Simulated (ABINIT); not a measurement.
# NaF (Villiaumite): making up for missing bands, part 2 of 2

Wanted: gap and time of NaF (Villiaumite) with truncated and completed band sums.

ABINIT 10.8.3.22 (patched build); PBEsol and many-body steps on it, plane waves. Known limits of the many-body steps: not at the basis limit; coarse k mesh.

So far. Step 3 (Screening, 4×4×4 mesh, 42 bands, screening to 152.4 eV): Local fields lower ε∞ by 5 %. On a Γ-centred mesh this coarse the value itself is usually too large, while a short band sum pulls it down. Step 4 (42 bands): The gap on the mesh goes from 6.18 eV to 10.44 eV, a correction of +4.26 eV.

## 6. 16 bands

This step: G0W0 on PBEsol, plane waves, norm-conserving pseudopotentials.

run.abi reads:

```
acell 3*1.0 Angstrom
rprim 
  -0.000000000000 2.320000000000 2.320000000000
  2.320000000000 -0.000000000000 2.320000000000
  2.320000000000 2.320000000000 -0.000000000000
ntypat 2
znucl 11 9
natom 2
typat 1 2
xred 
  0.000000000000 0.000000000000 0.000000000000
  0.500000000000 0.500000000000 0.500000000000
pp_dirpath "pseudos"
pseudos "Na.upf, F.upf"
ecut 38
ngkpt 4 4 4
nshiftk 1
shiftk 0 0 0
kptopt 1
chksymbreak 0
istwfk *1
occopt 1
irdwfk 1
optdriver 4
nband 16
gwcalctyp 0
ecutsigx 38
symsigma 1
nkptgw 1
kptgw 
  0.0000000000 0.0000000000 0.0000000000
bdgw 
  6 12
ecuteps 5.6
irdscr 1
ppmodel 1
indata_prefix "in"
outdata_prefix "out"
tmpdata_prefix "tmp"
```

Started as:

```
$ abinit run.abi > log
```

Numbers of over 12 decimals in the logs are rounded to 6 here.

The program printed:

```text
.Version 10.8.3.22 of ABINIT. v10.8.2 released Aug 2026.

 Symmetries : space group Fm -3 m (#225); Bravais cF (face-center cubic)
[... echo of the input left out ...]
== DATASET  1 ==================================================================
-   mpi_nproc: 1, omp_nthreads: -1 (-1 if OMP is not activated)

--- !DatasetInfo
iteration_state: {dtset: 1, }
dimensions: {natom: 2, nkpt: 8, mband: 16, nsppol: 1, nspinor: 1, nspden: 1, mpw: 1917, }
cutoff_energies: {ecut:  38.0, pawecutdg:  -1.0, }
electrons: {nelect:   1.60000000E+01, charge:   0.00000000E+00, occopt:   1.00000000E+00, tsmear:   1.00000000E-02, }

 SIGMA: Calculation of the GW corrections

 Based on a program developped by R.W. Godby, V. Olevano, G. Onida, and L. Reining.
 Incorporated in ABINIT by V. Olevano, G.-M. Rignanese, and M. Torrent.
.Using double precision arithmetic ; gwpc =  8

[... cell and pseudopotentials left out ...]
--------------------------------------------------------------------------------

 ==== K-mesh for the wavefunctions ====
 Number of points in the irreducible wedge :     8
[... list of points left out ...]
 Together with 48 symmetry operations and time-reversal symmetry
 yields    64 points in the full Brillouin Zone.

 ==== Q-mesh for screening function ====
 Number of points in the irreducible wedge :     8
[... list of points left out ...]
 Together with 48 symmetry operations and time-reversal symmetry
 yields    64 points in the full Brillouin Zone.

 vcoul_init : cutoff-mode = AUXILIARY_FUNCTION
 q-points for optical limit:   1
     1)      0.000010    0.000020    0.000030
 setmesh: FFT mesh size selected  =    36x   36x   36
          total number of points  =        46656

 Number of electrons calculated from density =   16.0000; Expected =   16.0000
[...]
number of q-points in BZ                           64
 number of frequencies for dSigma/dE                 9
 frequency step for dSigma/dE [eV]                0.25
 number of omega for Sigma on real axis              0
 max omega for Sigma on real axis  [eV]           0.00
 zcut for avoiding poles [eV]                     0.10

 EPSILON^-1 parameters (SCR file):
 dimension of the eps^-1 matrix on file            113
 dimension of the eps^-1 matrix used               113
 number of plane-waves for wavefunctions          1917
 number of bands                                    16
 number of q-points in IBZ                           8
 number of frequencies                               2
 number of real frequencies                          1
 number of imag frequencies                          1

 matrix elements of self-energy operator (all in [eV])

 Perturbative Calculation

--- !SelfEnergy_ee
iteration_state: {dtset: 1, }
kpoint     : [   0.000,    0.000,    0.000, ]
spin       : 1
KS_gap     :    6.180
QP_gap     :   10.844
Delta_QP_KS:    4.663
data: !SigmaeeData |
     Band     E0 <VxcDFT>   SigX SigC(E0)      Z dSigC/dE  Sig(E)    E-E0       E
        6  -1.485 -22.214 -30.057   4.874   0.812  -0.231 -24.626  -2.413  -3.897
        7  -1.485 -22.214 -30.057   4.874   0.812  -0.231 -24.626  -2.413  -3.897
        8  -1.485 -22.214 -30.057   4.874   0.812  -0.231 -24.626  -2.413  -3.897
        9   4.696  -9.609  -5.258  -1.862   0.904  -0.106  -7.358   2.251   6.946
       10  17.416  -7.362  -2.141  -2.062   0.906  -0.104  -4.500   2.861  20.278
       11  17.416  -7.362  -2.141  -2.062   0.906  -0.104  -4.500   2.861  20.278
       12  17.416  -7.362  -2.141  -2.062   0.906  -0.104  -4.500   2.861  20.278

== END DATASET(S) ==============================================================
================================================================================

 -outvars: echo values of variables after computation  --------
           etotal      0.0000000000E+00
            nband          16
             nkpt           8
          spgroup         225
 [... the other variables as echoed above ...]

 Calculation completed.
```

Run time: 2.2 s. Hardware: 1 MPI rank of Arm Neoverse V2, shared host; peak memory 0.14 GiB.

Numbers from this step:

| Quantity | Value |
| --- | --- |
| G0W0 gap on the points computed | 10.84 eV |
| starting gap on the mesh | 6.181 eV |
| k of the valence top | 0, 0, 0 |
| k of the conduction bottom | 0, 0, 0 |
| Z at the valence top | 0.812 |
| Z at the conduction bottom | 0.904 |
| least direct G0W0 gap on the computed points | 10.84 eV |

Against G0W0 in ABINIT (4×4×4 mesh, 42 bands, screening to 152.4 eV, Godby-Needs plasmon pole), the gap moves by +0.404 eV.

## 7. Screening, 4×4×4 mesh, 16 bands, screening to 152.4 eV

This step: RPA screening on PBEsol, plane waves, norm-conserving pseudopotentials.

Edit run.abi of step 6 so:

```diff
@@ -23,15 +23,10 @@
 irdwfk 1
-optdriver 4
+optdriver 3
 nband 16
-gwcalctyp 0
-ecutsigx 38
-symsigma 1
-nkptgw 1
-kptgw 
-  0.0000000000 0.0000000000 0.0000000000
-bdgw 
-  6 12
 ecuteps 5.6
-irdscr 1
-ppmodel 1
+inclvkb 2
+awtr 1
+symchi 1
+gwcomp 1
+gwencomp 1.5
 indata_prefix "in"
```

Started as:

```
$ abinit run.abi > log
```

The program printed:

```text
.Version 10.8.3.22 of ABINIT. v10.8.2 released Aug 2026.

 Symmetries : space group Fm -3 m (#225); Bravais cF (face-center cubic)
[... echo of the input left out ...]
== DATASET  1 ==================================================================
-   mpi_nproc: 1, omp_nthreads: -1 (-1 if OMP is not activated)

--- !DatasetInfo
iteration_state: {dtset: 1, }
dimensions: {natom: 2, nkpt: 8, mband: 16, nsppol: 1, nspinor: 1, nspden: 1, mpw: 1917, }
cutoff_energies: {ecut:  38.0, pawecutdg:  -1.0, }
[...]
--------------------------------------------------------------------------------
[... chi0 elements left out ...]
 For q-point:  0.000010 0.000020 0.000030
  dielectric constant =   1.7443
  dielectric constant without local fields =   1.7902

  Average fulfillment of the sum rule on Im[epsilon] for q-point    1 :     83.71  [%]
[... wings left out ...]
  q-point number  2        q = ( 0.250000, 0.000000, 0.000000) [r.l.u.]
--------------------------------------------------------------------------------
[... chi0 elements left out ...]
  Average fulfillment of the sum rule on Im[epsilon] for q-point    2 :     99.46  [%]

 [... 6 further q-points ...]
```

The job ended after 9.6 s (1 MPI rank; peak memory 0.12 GiB).

This step gave:

| Quantity | Value |
| --- | --- |
| ε∞ with local fields, on this mesh, along the program's q direction | 1.744 |
| the same without local fields | 1.790 |
| plasma frequency | 29.72 eV |
| plane waves in the screening matrix | 113 |

## 8. 16 bands, completed

This step: G0W0 on PBEsol, plane waves, norm-conserving pseudopotentials.

Edit run.abi of step 7 so:

```diff
@@ -23,8 +23,15 @@
 irdwfk 1
-optdriver 3
+optdriver 4
 nband 16
+gwcalctyp 0
+ecutsigx 38
+symsigma 1
+nkptgw 1
+kptgw 
+  0.0000000000 0.0000000000 0.0000000000
+bdgw 
+  6 12
 ecuteps 5.6
-inclvkb 2
-awtr 1
-symchi 1
+irdscr 1
+ppmodel 1
 gwcomp 1
```

Started as:

```
$ abinit run.abi > log
```

The program printed:

```text
.Version 10.8.3.22 of ABINIT. v10.8.2 released Aug 2026.

 Symmetries : space group Fm -3 m (#225); Bravais cF (face-center cubic)
[... echo of the input left out ...]
== DATASET  1 ==================================================================
-   mpi_nproc: 1, omp_nthreads: -1 (-1 if OMP is not activated)

--- !DatasetInfo
iteration_state: {dtset: 1, }
dimensions: {natom: 2, nkpt: 8, mband: 16, nsppol: 1, nspinor: 1, nspden: 1, mpw: 1917, }
cutoff_energies: {ecut:  38.0, pawecutdg:  -1.0, }
[...]
10  17.416  -7.362  -2.141  -3.017   0.915  -0.093  -5.346   2.016  19.432
       11  17.416  -7.362  -2.141  -3.017   0.915  -0.093  -5.346   2.016  19.432
       12  17.416  -7.362  -2.141  -3.017   0.915  -0.093  -5.346   2.016  19.432

== END DATASET(S) ==============================================================
================================================================================

 -outvars: echo values of variables after computation  --------
           etotal      0.0000000000E+00
            nband          16
             nkpt           8
          spgroup         225
 [... the other variables as echoed above ...]

 Calculation completed.
```

The job ended after 2.2 s (1 MPI rank; peak memory 0.14 GiB).

This step gave:

| Quantity | Value |
| --- | --- |
| G0W0 gap on the points computed | 10.96 eV |
| starting gap on the mesh | 6.181 eV |
| k of the valence top | 0, 0, 0 |
| k of the conduction bottom | 0, 0, 0 |
| least direct G0W0 gap on the computed points | 10.96 eV |

Against G0W0 in ABINIT (4×4×4 mesh, 42 bands, screening to 152.4 eV, Godby-Needs plasmon pole), the gap moves by +0.523 eV.

## 9. Screening, 4×4×4 mesh, 20 bands, screening to 152.4 eV

This step: RPA screening on PBEsol, plane waves, norm-conserving pseudopotentials.

Edit run.abi of step 8 so:

```diff
@@ -23,17 +23,8 @@
 irdwfk 1
-optdriver 4
-nband 16
-gwcalctyp 0
-ecutsigx 38
-symsigma 1
-nkptgw 1
-kptgw 
-  0.0000000000 0.0000000000 0.0000000000
-bdgw 
-  6 12
+optdriver 3
+nband 20
 ecuteps 5.6
-irdscr 1
-ppmodel 1
-gwcomp 1
-gwencomp 1.5
+inclvkb 2
+awtr 1
+symchi 1
 indata_prefix "in"
```

Started as:

```
$ abinit run.abi > log
```

The program printed:

```text
.Version 10.8.3.22 of ABINIT. v10.8.2 released Aug 2026.

 Symmetries : space group Fm -3 m (#225); Bravais cF (face-center cubic)
[... echo of the input left out ...]
== DATASET  1 ==================================================================
-   mpi_nproc: 1, omp_nthreads: -1 (-1 if OMP is not activated)

--- !DatasetInfo
iteration_state: {dtset: 1, }
dimensions: {natom: 2, nkpt: 8, mband: 20, nsppol: 1, nspinor: 1, nspden: 1, mpw: 1917, }
cutoff_energies: {ecut:  38.0, pawecutdg:  -1.0, }
[...]
--------------------------------------------------------------------------------
[... chi0 elements left out ...]
 For q-point:  0.000010 0.000020 0.000030
  dielectric constant =   1.7802
  dielectric constant without local fields =   1.8459

  Average fulfillment of the sum rule on Im[epsilon] for q-point    1 :     14.07  [%]
[... wings left out ...]
  q-point number  2        q = ( 0.250000, 0.000000, 0.000000) [r.l.u.]
--------------------------------------------------------------------------------
[... chi0 elements left out ...]
  Average fulfillment of the sum rule on Im[epsilon] for q-point    2 :     30.14  [%]

 [... 6 further q-points ...]
```

Elapsed: 4.3 s, on 1 MPI rank; peak memory 0.12 GiB.

This step gave:

```
ε∞ with local fields, on this mesh, along the program's q direction : 1.780
the same without local fields                                       : 1.846
plasma frequency                                                    : 29.72 eV
plane waves in the screening matrix                                 : 113
```

## 10. 20 bands

This step: G0W0 on PBEsol, plane waves, norm-conserving pseudopotentials.

Edit run.abi of step 9 so:

```diff
@@ -23,8 +23,15 @@
 irdwfk 1
-optdriver 3
+optdriver 4
 nband 20
+gwcalctyp 0
+ecutsigx 38
+symsigma 1
+nkptgw 1
+kptgw 
+  0.0000000000 0.0000000000 0.0000000000
+bdgw 
+  6 12
 ecuteps 5.6
-inclvkb 2
-awtr 1
-symchi 1
+irdscr 1
+ppmodel 1
 indata_prefix "in"
```

Started as:

```
$ abinit run.abi > log
```

The program printed:

```text
.Version 10.8.3.22 of ABINIT. v10.8.2 released Aug 2026.

 Symmetries : space group Fm -3 m (#225); Bravais cF (face-center cubic)
[... echo of the input left out ...]
== DATASET  1 ==================================================================
-   mpi_nproc: 1, omp_nthreads: -1 (-1 if OMP is not activated)

--- !DatasetInfo
iteration_state: {dtset: 1, }
dimensions: {natom: 2, nkpt: 8, mband: 20, nsppol: 1, nspinor: 1, nspden: 1, mpw: 1917, }
cutoff_energies: {ecut:  38.0, pawecutdg:  -1.0, }
[...]
10  17.416  -7.362  -2.141  -2.408   0.904  -0.106  -4.820   2.542  19.958
       11  17.416  -7.362  -2.141  -2.408   0.904  -0.106  -4.820   2.542  19.958
       12  17.416  -7.362  -2.141  -2.408   0.904  -0.106  -4.820   2.542  19.958

== END DATASET(S) ==============================================================
================================================================================

 -outvars: echo values of variables after computation  --------
           etotal      0.0000000000E+00
            nband          20
             nkpt           8
          spgroup         225
 [... the other variables as echoed above ...]

 Calculation completed.
```

The job ended after 2.3 s (1 MPI rank; peak memory 0.14 GiB).

This step gave:

```
G0W0 gap on the points computed              : 10.64 eV
starting gap on the mesh                     : 6.181 eV
k of the valence top                         : 0, 0, 0
k of the conduction bottom                   : 0, 0, 0
least direct G0W0 gap on the computed points : 10.64 eV
```

Against G0W0 in ABINIT (4×4×4 mesh, 42 bands, screening to 152.4 eV, Godby-Needs plasmon pole), the gap moves by +0.205 eV.

## 11. Screening, 4×4×4 mesh, 20 bands, screening to 152.4 eV

This step: RPA screening on PBEsol, plane waves, norm-conserving pseudopotentials.

Edit run.abi of step 10 so:

```diff
@@ -23,15 +23,10 @@
 irdwfk 1
-optdriver 4
+optdriver 3
 nband 20
-gwcalctyp 0
-ecutsigx 38
-symsigma 1
-nkptgw 1
-kptgw 
-  0.0000000000 0.0000000000 0.0000000000
-bdgw 
-  6 12
 ecuteps 5.6
-irdscr 1
-ppmodel 1
+inclvkb 2
+awtr 1
+symchi 1
+gwcomp 1
+gwencomp 2
 indata_prefix "in"
```

Started as:

```
$ abinit run.abi > log
```

The program printed:

```text
.Version 10.8.3.22 of ABINIT. v10.8.2 released Aug 2026.

 Symmetries : space group Fm -3 m (#225); Bravais cF (face-center cubic)
[... echo of the input left out ...]
== DATASET  1 ==================================================================
-   mpi_nproc: 1, omp_nthreads: -1 (-1 if OMP is not activated)

--- !DatasetInfo
iteration_state: {dtset: 1, }
dimensions: {natom: 2, nkpt: 8, mband: 20, nsppol: 1, nspinor: 1, nspden: 1, mpw: 1917, }
cutoff_energies: {ecut:  38.0, pawecutdg:  -1.0, }
[...]
--------------------------------------------------------------------------------
[... chi0 elements left out ...]
 For q-point:  0.000010 0.000020 0.000030
  dielectric constant =   1.7835
  dielectric constant without local fields =   1.8459

  Average fulfillment of the sum rule on Im[epsilon] for q-point    1 :     96.14  [%]
[... wings left out ...]
  q-point number  2        q = ( 0.250000, 0.000000, 0.000000) [r.l.u.]
--------------------------------------------------------------------------------
[... chi0 elements left out ...]
  Average fulfillment of the sum rule on Im[epsilon] for q-point    2 :    107.06  [%]

 [... 6 further q-points ...]
```

The job ended after 10 s (1 MPI rank; peak memory 0.12 GiB).

This step gave:

```yaml
eps_infinity_with_local_fields_on_this_mesh_along_the_program_s_q_direction: 1.784
the_same_without_local_fields: 1.846
plasma_frequency: 29.72 eV
plane_waves_in_the_screening_matrix: 113
```

## 12. 20 bands, completed

This step: G0W0 on PBEsol, plane waves, norm-conserving pseudopotentials.

Edit run.abi of step 11 so:

```diff
@@ -23,8 +23,15 @@
 irdwfk 1
-optdriver 3
+optdriver 4
 nband 20
+gwcalctyp 0
+ecutsigx 38
+symsigma 1
+nkptgw 1
+kptgw 
+  0.0000000000 0.0000000000 0.0000000000
+bdgw 
+  6 12
 ecuteps 5.6
-inclvkb 2
-awtr 1
-symchi 1
+irdscr 1
+ppmodel 1
 gwcomp 1
```

Started as:

```
$ abinit run.abi > log
```

The program printed:

```text
.Version 10.8.3.22 of ABINIT. v10.8.2 released Aug 2026.

 Symmetries : space group Fm -3 m (#225); Bravais cF (face-center cubic)
[... echo of the input left out ...]
== DATASET  1 ==================================================================
-   mpi_nproc: 1, omp_nthreads: -1 (-1 if OMP is not activated)

--- !DatasetInfo
iteration_state: {dtset: 1, }
dimensions: {natom: 2, nkpt: 8, mband: 20, nsppol: 1, nspinor: 1, nspden: 1, mpw: 1917, }
cutoff_energies: {ecut:  38.0, pawecutdg:  -1.0, }
[...]
10  17.416  -7.362  -2.141  -3.052   0.908  -0.101  -5.392   1.969  19.386
       11  17.416  -7.362  -2.141  -3.052   0.908  -0.101  -5.392   1.969  19.386
       12  17.416  -7.362  -2.141  -3.052   0.908  -0.101  -5.392   1.969  19.386

== END DATASET(S) ==============================================================
================================================================================

 -outvars: echo values of variables after computation  --------
           etotal      0.0000000000E+00
            nband          20
             nkpt           8
          spgroup         225
 [... the other variables as echoed above ...]

 Calculation completed.
```

It took 2.4 s on 1 MPI rank; peak memory 0.14 GiB.

This step gave:

| Quantity | Value |
| --- | --- |
| G0W0 gap on the points computed | 10.79 eV |
| starting gap on the mesh | 6.181 eV |
| k of the valence top | 0, 0, 0 |
| k of the conduction bottom | 0, 0, 0 |
| least direct G0W0 gap on the computed points | 10.79 eV |

Against G0W0 in ABINIT (4×4×4 mesh, 42 bands, screening to 152.4 eV, Godby-Needs plasmon pole), the gap moves by +0.346 eV.

## 13. The runs together

Times are wall times on 1 MPI rank of Arm Neoverse V2, shared host, good to a factor of about two. A run's time includes the screening step that it read.

```
                run   mesh  bands  screening cutoff (eV)  DFT gap (eV)  gap on the mesh (eV)  direct (eV)  ε∞ used   time
           42 bands  4×4×4     42                  152.4         6.181                10.439       10.439     1.82   13 s
           16 bands  4×4×4     16                  152.4         6.181                10.843       10.843     1.74  5.5 s
16 bands, completed  4×4×4     16                  152.4         6.181                10.962       10.962     1.74   12 s
           20 bands  4×4×4     20                  152.4         6.181                10.644       10.644     1.78  6.6 s
20 bands, completed  4×4×4     20                  152.4         6.181                10.785       10.785     1.78   13 s
```

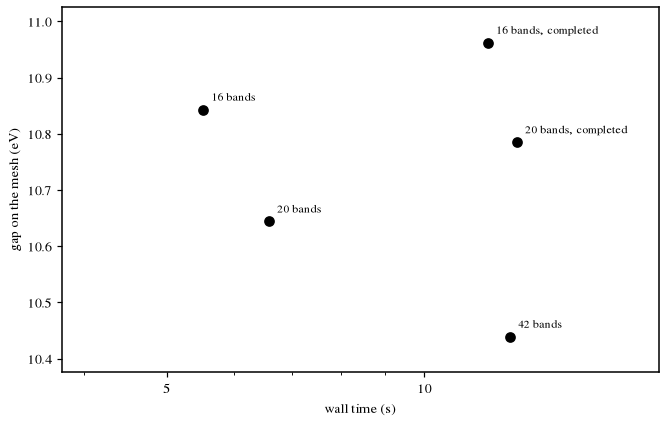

Result against wall time.

## 14. Outcome

| Property | Result |
| --- | --- |
| 42 bands | 10.439 eV |
| 16 bands | 10.843 eV |
| 16 bands, completed | 10.962 eV |
| 20 bands | 10.644 eV |
| 20 bands, completed | 10.785 eV |

In words: 16 bands: +0.404 eV against 42 bands. 16 bands, completed: +0.523 eV against 42 bands. 20 bands: +0.205 eV against 42 bands. 20 bands, completed: +0.346 eV against 42 bands. The row with most bands is itself short of the limit, so it is no exact reference, and agreement of a truncated run with it can be a cancellation between the edges. In the G0W0 runs levels were corrected at 1 k point alone, so a gap called «on the mesh» is the least over those, and an edge elsewhere would be missed. The 4×4×4 mesh is coarse for this cell, which bears on the long-range parts of exchange and screening.

[Paths, hosts, dates, memory and timing lines, banners, echoed tables and standing remarks are left out of the program output.]

[Logs are printed without paths, hosts, clocks, repeated set-up lines and the standing remarks that a program may print on its own settings, such as how far it seeks lower states.]

[Runs of the session that timed out or met a known fault of the program may be left out.]

[Hosts, paths, dates, database ids (printed as entryN), source tags and the programs' standing remarks are cut or masked in the printed files.]

[G0W0 gaps are taken among the corrected bands and points alone; a level outside them can change the order at an edge.]

[Where the unnamed code stands beside ABINIT at settings called matched, ABINIT's density can come from a denser mesh and the files from another edition; pairs whose starting gaps differed by over 0.03 eV were left out, so agreement reads better than it is.]
